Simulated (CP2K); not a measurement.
# A series of single points on MnBr₂

System: MnBr₂ (P-3m1, 3 atoms in the cell).
Method: Kohn-Sham DFT of a periodic cell, PBE, GTH-PBE with UZH-TZVP basis, spin-polarised (CP2K 2026.2).

The 6 runs differ only in the geometry, by an even scaling of the cell at fixed fractional positions. The structure derives from an entry of the Crystallography Open Database.

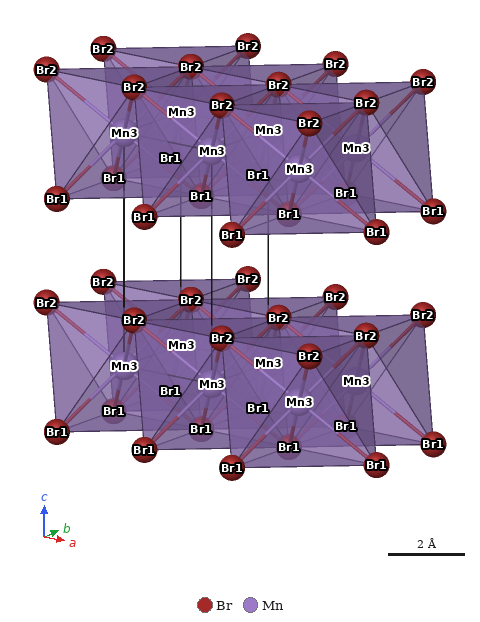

Figure 1. The structure of run 4 (polyhedral view of the cell of the calculation, repeated 2 × 1 × 1, seen slightly off an axis; polyhedra are completed across the faces of the cell; atoms are numbered from 1 in the order of the input).

### Input of run 4
```
&GLOBAL
  PROJECT mnbr2_eos
  RUN_TYPE ENERGY_FORCE
  PRINT_LEVEL LOW
&END GLOBAL
&FORCE_EVAL
  METHOD QS
  STRESS_TENSOR ANALYTICAL
  &DFT
    BASIS_SET_FILE_NAME BASIS_MOLOPT_UZH
    POTENTIAL_FILE_NAME POTENTIAL_UZH
    UKS T
    MULTIPLICITY 6
    WFN_RESTART_FILE_NAME previous-RESTART.kp
    &MGRID
      CUTOFF 450
      REL_CUTOFF 60
      NGRIDS 4
    &END MGRID
    &QS
      METHOD GPW
      EPS_DEFAULT 1.0E-10
    &END QS
    &KPOINTS
      SCHEME MONKHORST-PACK 8 8 5
      GAMMA_CENTERED T
      SYMMETRY T
      SYMMETRY_BACKEND SPGLIB
    &END KPOINTS
    &SCF
      SCF_GUESS RESTART
      EPS_SCF 1.0E-6
      MAX_SCF 150
      ADDED_MOS 15 20
      CHOLESKY OFF
      EPS_EIGVAL 1.0E-7
      &DIAGONALIZATION ON
        ALGORITHM STANDARD
      &END DIAGONALIZATION
      &MIXING ON
        METHOD BROYDEN_MIXING
        ALPHA 0.2
        BETA 1.5
        NBUFFER 10
      &END MIXING
      &SMEAR ON
        METHOD FERMI_DIRAC
        ELECTRONIC_TEMPERATURE 580.23
      &END SMEAR
    &END SCF
    &XC
      &XC_FUNCTIONAL
        &GGA_X_PBE
        &END GGA_X_PBE
        &GGA_C_PBE
        &END GGA_C_PBE
      &END XC_FUNCTIONAL
    &END XC
    &PRINT
      &KPOINTS ON
      &END KPOINTS
      &MULLIKEN ON
      &END MULLIKEN
      &MO ON
        ENERGIES T
        OCCUPATION_NUMBERS T
        &EACH
          QS_SCF 0
        &END EACH
        ADD_LAST NUMERIC
      &END MO
    &END PRINT
  &END DFT
  &SUBSYS
    &CELL
      A 3.8452987505 0.0000000000 0.0000000000
      B -1.9226493753 3.3301264031 0.0000000000
      C 0.0000000000 0.0000000000 6.2309945722
      PERIODIC XYZ
    &END CELL
    &COORD
      SCALED
      Br  0.6666666667 0.3333333333 0.7500000000
      Br  0.3333333333 0.6666666667 0.2500000000
      Mn  0.0000000000 0.0000000000 0.0000000000
    &END COORD
    &KIND Br
      BASIS_SET TZVP-MOLOPT-PBE-GTH-q7
      POTENTIAL GTH-PBE-q7
    &END KIND
    &KIND Mn
      BASIS_SET TZVP-MOLOPT-PBE-GTH-q15
      POTENTIAL GTH-PBE-q15
      MAGNETIZATION 4.0
    &END KIND
    &PRINT
      &ATOMIC_COORDINATES ON
      &END ATOMIC_COORDINATES
      &CELL ON
      &END CELL
    &END PRINT
  &END SUBSYS
  &PRINT
    &FORCES ON
    &END FORCES
    &STRESS_TENSOR ON
    &END STRESS_TENSOR
  &END PRINT
&END FORCE_EVAL
```

Command:
```bash
OMP_NUM_THREADS=1 cp2k.psmp -i mnbr2_eos.inp -o mnbr2_eos.out
```

Lattice vectors (Å) and fractional positions of run 4:
```
   3.845299    0.000000    0.000000
  -1.922649    3.330126    0.000000
   0.000000    0.000000    6.230995
Br  0.666667  0.333333  0.750000
Br  0.333333  0.666667  0.250000
Mn  0.000000  0.000000  0.000000
```

Run 5 differs from it as follows:
```diff
-      A 3.8452987505 0.0000000000 0.0000000000
-      B -1.9226493753 3.3301264031 0.0000000000
-      C 0.0000000000 0.0000000000 6.2309945722
+      A 3.8702689226 0.0000000000 0.0000000000
+      B -1.9351344613 3.3517512065 0.0000000000
+      C 0.0000000000 0.0000000000 6.2714567096
```

### Results, with one run withheld

```csv
run,volume per atom (Å³),"free energy per atom, from the lowest run given (meV)",pressure (GPa),gap on the mesh (eV)
1,24.511,35.34,5.02,1.42
2,25.032,20.63,3.75,1.50
3,25.554,10.33,2.60,1.58
4,26.597,0.00,0.64,1.72
5,27.118,?,?,?
6,27.640,0.80,−0.94,1.85
```

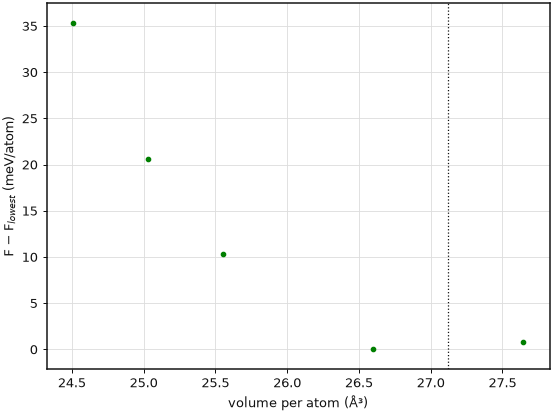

Figure 2. Free energy per atom of the runs given; the dotted line marks run 5.

What should run 5 give?

A cubic polynomial in V^(−2/3) (the Birch–Murnaghan form), fitted to the 5 runs given, misses them by at most 0.06 meV per atom. With x = V^(−2/3) − 0.11445 Å⁻², it reads F = 6.3314 + 4294.4 x + 6.7014e+05 x² + 7.455e+06 x³ (meV per atom). At run 5 it gives −0.77 meV per atom, and the run itself gives −1.05. The slope of the fit gives a pressure −dF/dV of −0.14 GPa there, and the run prints −0.19 GPa. The two needn't agree exactly: the fit is approximate, and the printed stress is taken on a finite basis. The fit has its minimum at 27.021 Å³ per atom, where V d²F/dV² gives 38.6 GPa. Cell shape and fractional positions are held, so this is the stiffness under even scaling; the relaxed bulk modulus wasn't computed and can be far lower in a crystal of layers, chains or molecules like this one. The gap on the mesh goes, without turning, from 1.42 eV in run 1 to 1.85 eV in run 6; run 5 has 1.79 eV. These are gaps of this functional on this mesh, which can miss the band edges; they aren't the measured gap.

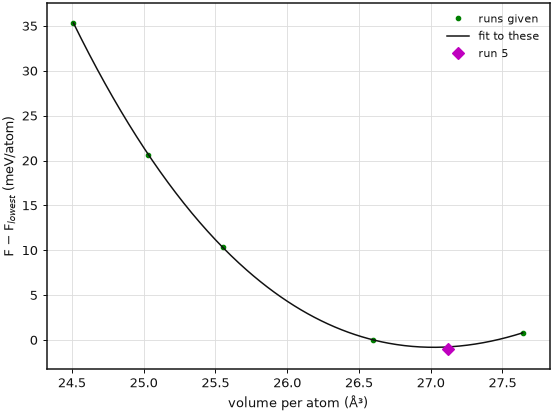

Figure 3. The fit and the withheld run.

### Some lines of the output (run 5)
```
[...]
 CELL_REF| Volume [angstrom^3]:                                        81.354456
                        Smear method:                                FERMI_DIRAC
  Step     Update method      Time    Convergence         Total energy    Change
  Fermi energy:                                                 0.14021271014818
  Total energy:                                              -130.44045611275391
  Total energy (extrapolated to T->0):                       -130.44045611271639
 MO| E(Fermi):            0.140213 a.u.          3.815382 eV
 MO| Band gap:            0.154319 a.u.          4.199242 eV
 MO| Band gap:            0.162217 a.u.          4.414137 eV
 MO| Band gap:            0.169439 a.u.          4.610680 eV
 MO| Band gap:            0.144759 a.u.          3.939081 eV
 MO| Band gap:            0.147868 a.u.          4.023683 eV
 MO| Band gap:            0.150018 a.u.          4.082185 eV
 MO| Band gap:            0.143766 a.u.          3.912062 eV
```

Run times: 6 timed runs behind this (PBE single point; inputs of 3 atoms) took 66 to 73 s of wall time each (median 72 s), on one thread of Arm Neoverse V1. The hosts were shared, so the times are rough.
